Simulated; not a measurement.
# Which axis? Three views of Rb₂ZnCl₄

Rb₂ZnCl₄ (space group Pnma, No. 62); a = 9.191 Å, b = 7.134 Å and c = 12.826 Å. Cell and atoms were relaxed with PBEsol.

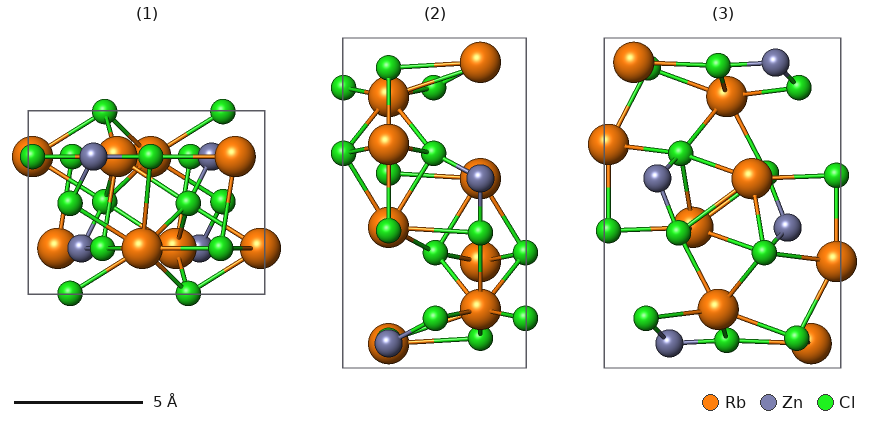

## Exercises

1. Panel (1) looks down which axis?
2. Panel (2) looks down which axis?
3. Panel (3) looks down which axis?

## Answers

1. Down c: its outline is spanned by a and b (9.19 by 7.13 Å), which the scale bar confirms.
2. Down a: its outline is spanned by b and c (7.13 by 12.83 Å), which the scale bar confirms.
3. Down b: its outline is spanned by a and c (9.19 by 12.83 Å), which the scale bar confirms.

The structure is taken as given: this run doesn't tell whether it is the form that the compound takes at room conditions.

Measured cost: 99 s on 4 threads of Intel Xeon Platinum 8488C (Sapphire Rapids), shared host (cell relaxation, PBEsol, Rb2ZnCl4, 28 atoms, k-mesh 3×4×2, cutoff 420 eV).
